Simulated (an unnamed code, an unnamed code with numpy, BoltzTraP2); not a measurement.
# RbBr: band edges, effective masses and transport, part 3 of 3

Wanted: the gap, valleys, effective masses and constant-relaxation-time transport of RbBr.

unnamed code; DFT LDA, scalar-relativistic, plane waves, PAW.

So far, gap on the ground-state mesh (eV): step 2 (a first look on a coarse mesh) 3.67; step 3 (relaxing cell and atoms, k-mesh 6×6×6, smearing width 0.02 eV) 4.11; step 7 (k-mesh 6×6×6, smearing width 0.01 eV, other band count) 4.11. Also hole density-of-states mass at 300 K (m_e): step 8 (transport from the interpolated bands) 3.47.

## Step 9: BoltzTraP2 (continued)

Resolved: 1.6 or more steps of the interpolation mesh to the thermal or Fermi wavevector, and some 400 points in the thermal shell; interpolated between the rows of .condtens and .halltens to the stated doping; x, y and z agree. Transport, by row, the first 40 of 48 rows:

```tsv
T (K)	doping (cm^-3, + holes)	mu - E_VBM (eV)	S x (uV/K)	sigma/tau x (1/(Ω m s))	kappa_e/tau x (W/(m K s))	R_H xyz, B along z (cm³/C)	resolved by the mesh
200	-1.00e21	5.069	-12	6.54e19	3.07e14	-0.00577	no
200	-3.00e20	4.615	-16.4	2.05e19	1.24e14	-0.023	no
200	-1.00e20	4.37	-31.2	8.05e18	4.59e13	-0.0674	no
200	-3.00e19	4.226	-52.8	2.51e18	1.44e13	-0.232	no
200	-1.00e19	4.162	-121.2	9.50e17	3.94e12	-0.624	no
200	-1.00e18	4.1	-283	9.96e16	3.63e11	-6.03	no
200	1.00e18	0.0768	592.8	2.72e16	1.05e11	3.25	yes
200	1.00e19	0.0365	395.2	2.71e17	1.06e12	0.325	yes
200	3.00e19	0.0161	302.9	8.08e17	3.23e12	0.109	yes
200	1.00e20	-0.0095	209	2.62e18	1.09e13	0.0329	yes
200	3.00e20	-0.0409	135.3	7.70e18	3.24e13	0.0105	no
200	1.00e21	-0.0953	82.7	2.34e19	1.12e14	0.00294	yes
400	-1.00e21	5.06	-25.8	6.30e19	6.19e14	-0.00605	yes
400	-3.00e20	4.612	-28.3	2.26e19	2.24e14	-0.0209	no
400	-1.00e20	4.365	-56.2	8.52e18	7.90e13	-0.0633	no
400	-3.00e19	4.218	-108.4	2.70e18	2.32e13	-0.212	no
400	-1.00e19	4.145	-182.3	9.37e17	7.16e12	-0.624	no
400	-1.00e18	4.049	-370.4	9.52e16	6.87e11	-6.2	no
400	1.00e18	0.1938	709.4	2.41e16	2.12e11	3.09	yes
400	1.00e19	0.114	511.6	2.41e17	2.13e12	0.309	yes
400	3.00e19	0.0754	418.1	7.20e17	6.39e12	0.103	yes
400	1.00e20	0.0312	318.2	2.38e18	2.13e13	0.0306	yes
400	3.00e20	-0.0136	233.6	6.95e18	6.37e13	0.01	yes
400	1.00e21	-0.0748	158.6	2.16e19	2.04e14	0.00279	yes
600	-1.00e21	5.046	-39.5	6.17e19	9.78e14	-0.00618	yes
600	-3.00e20	4.608	-42	2.26e19	3.22e14	-0.0208	yes
600	-1.00e20	4.358	-80.1	8.45e18	1.12e14	-0.0632	no
600	-3.00e19	4.204	-148.1	2.67e18	3.24e13	-0.211	no
600	-1.00e19	4.118	-229.9	9.13e17	1.04e13	-0.63	yes
600	-1.00e18	3.985	-422.2	9.25e16	1.01e12	-6.27	yes
600	1.00e18	0.3333	789.9	2.08e16	2.59e11	2.86	yes
600	1.00e19	0.214	591.9	2.08e17	2.60e12	0.286	yes
600	3.00e19	0.1568	497.8	6.24e17	7.79e12	0.095	yes
600	1.00e20	0.0931	396	2.06e18	2.58e13	0.0283	yes
600	3.00e20	0.0323	306.6	6.08e18	7.58e13	0.00925	yes
600	1.00e21	-0.0419	218.2	1.92e19	2.35e14	0.0026	yes
800	-1.00e21	5.029	-52.8	6.10e19	1.36e15	-0.00623	yes
800	-3.00e20	4.602	-56.3	2.25e19	4.20e14	-0.0208	yes
800	-1.00e20	4.348	-103.1	8.34e18	1.43e14	-0.0632	no
800	-3.00e19	4.184	-180.3	2.63e18	4.14e13	-0.211	no
```

Where its mesh resolves the carriers it lies within 2 µV/K of the own sums, in the mean over directions.

## Step 10: Transport again, with the gap or the interpolation changed

Another number of star functions tests whether the interpolation has settled.

This step: DFT LDA, scalar-relativistic, plane waves, PAW (unnamed code with numpy post-processing).

This step gave:

```
hole density-of-states mass at 300 K : 3.48 m_e, all valleys
```

Mean of the diagonal. Seebeck coefficient against n-type doping:

```tsv
n-type doping (cm^-3)	300 K (μV/K)	600 K (μV/K)	900 K (μV/K)
1.0e17	-531	-622	-676
1.0e18	-334	-424	-477
3.0e18	-244	-331	-384
1.0e19	-152	-232	-282
3.0e19	-86.1	-150	-195
1.0e20	-40.8	-79.6	-114
3.0e20	-20.7	-41.8	-63.5
1.0e21	-19.5	-38.9	-
```

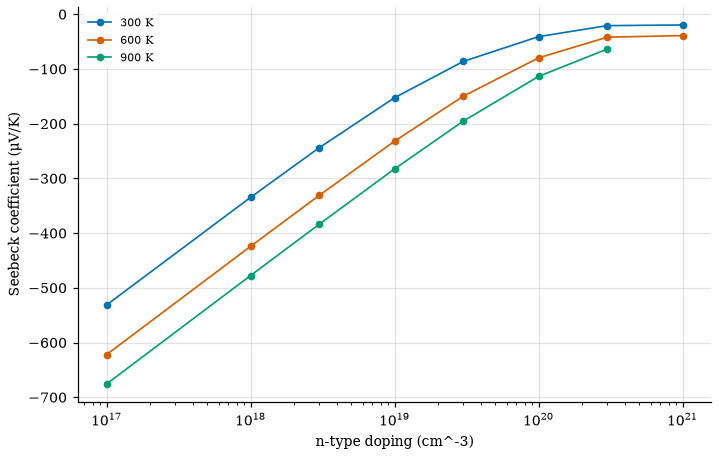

Seebeck coefficient against n-type doping.

Mean of the diagonal. Table of Seebeck coefficient by p-type doping:

```tsv
p-type doping (cm^-3)	300 K (μV/K)	600 K (μV/K)	900 K (μV/K)
1.0e17	857	988	1057
1.0e18	659	790	859
3.0e18	564	696	764
1.0e19	461	592	660
3.0e19	368	498	566
1.0e20	269	396	463
3.0e20	187	306	370
1.0e21	119	218	272
```

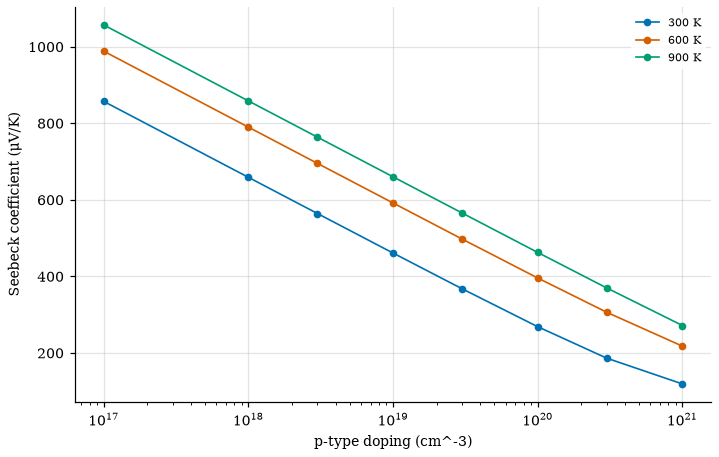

Seebeck coefficient against p-type doping.

Settings: bands on 16×16×16 points, 2515 star functions (12 a point), sums on 120×120×120; no shift of the gap.

For p-type 1e18 cm⁻³ at 900 K the Seebeck coefficient goes from 859 to 859 µV/K.

## Step 11: Results

* gap: 4.112 eV, indirect
* valence-band maximum: M
* conduction-band minimum: Γ
* electron masses (mₑ): 0.285, 0.285, 0.285
* hole masses (mₑ): 0.405, 2.91, 2.91
* hole valleys: 3
* Seebeck coefficient at 300 K, n-type 1e19 cm⁻³ (x, y, z): -152, -152, -152 µV/K
* Seebeck coefficient at 300 K, p-type 1e19 cm⁻³ (x, y, z): 461, 461, 461 µV/K

In words: RbBr has an indirect gap of 4.11 eV at this level, from M to Γ, with conductivity masses of 0.28 mₑ (from the curvature) for electrons and 0.95 mₑ for holes. The conduction valley is nearly isotropic. At 1e20 cm⁻³ and 300 K the power factor over τ is larger for holes, by a factor of 12; equal relaxation times are assumed, which favours heavy bands. BoltzTraP2 and the finer own interpolation differ by 0 µV/K in the median over 10 shared points, 2 at most. Between 1e17 and 1e18 cm⁻³ the Seebeck coefficient of holes falls by 198 µV/K, the (k/e) ln 10 = 198 µV/K a decade of a non-degenerate gas. Holes in wide-gap halides tend to trap themselves and hop, and such crystals are hard to dope, so the p-type rows are formal. Semilocal functionals usually give gaps that are too small, and light masses that are too light along with them. Spin–orbit coupling is left out, which can shift and split bands of the heavier elements.

Measured cost of this study's runs, whether or not they are used above (RbBr, 2 atoms), all on 2 threads of Arm Neoverse V2, shared host:

| program | run | level | k-mesh | cutoff | dense mesh | runs | wall time |
| --- | --- | --- | --- | --- | --- | --- | --- |
| unnamed code | SCF | LDA | 4×4×4 | 420 eV | – | 1 | 0.37 s |
| unnamed code | cell relaxation | LDA | 6×6×6 | 420 eV | – | 3 | 1.1 to 3.2 s each |
| unnamed code | SCF, dense-mesh levels and bands, from a saved state | LDA | 6×6×6 | 420 eV | 16×16×16 | 1 | 3 s |
| unnamed code | SCF and states at listed k-points, from a saved state | LDA | 6×6×6 | 420 eV | – | 1 | 3.6 s |
| BoltzTraP2 | BoltzTraP2 interpolation and integration | LDA | – | – | 16×16×16 | 1 | 4.5 s |
| unnamed code | SCF and states at listed k-points | LDA | 6×6×6 | 420 eV | – | 6 | 0.74 to 1.2 s each |
| unnamed code | DFPT phonons | LDA | 6×6×6 | 420 eV | – | 1 | 7.8 s |
| unnamed code | SCF | r2SCAN | 6×6×6 | 500 eV | – | 1 | 1.5 s |
| unnamed code | SCF, dense-mesh levels and bands, from a saved state | r2SCAN | 6×6×6 | 500 eV | 14×14×14 | 1 | 4.7 s |
| unnamed code | SCF and states at listed k-points, from a saved state | r2SCAN | 6×6×6 | 500 eV | – | 1 | 7.9 s |
| BoltzTraP2 | BoltzTraP2 interpolation and integration | r2SCAN | – | – | 14×14×14 | 1 | 3.6 s |

[Launcher and loader lines and one remark on files are left out of these logs.]

[Logs are printed without paths, hosts, clocks, repeated set-up lines and the standing remarks that a program may print on its own settings, such as how far it seeks lower states.]

[Hosts, paths, dates, database ids (printed as entryN), source tags and the programs' standing remarks are cut or masked in the printed files.]
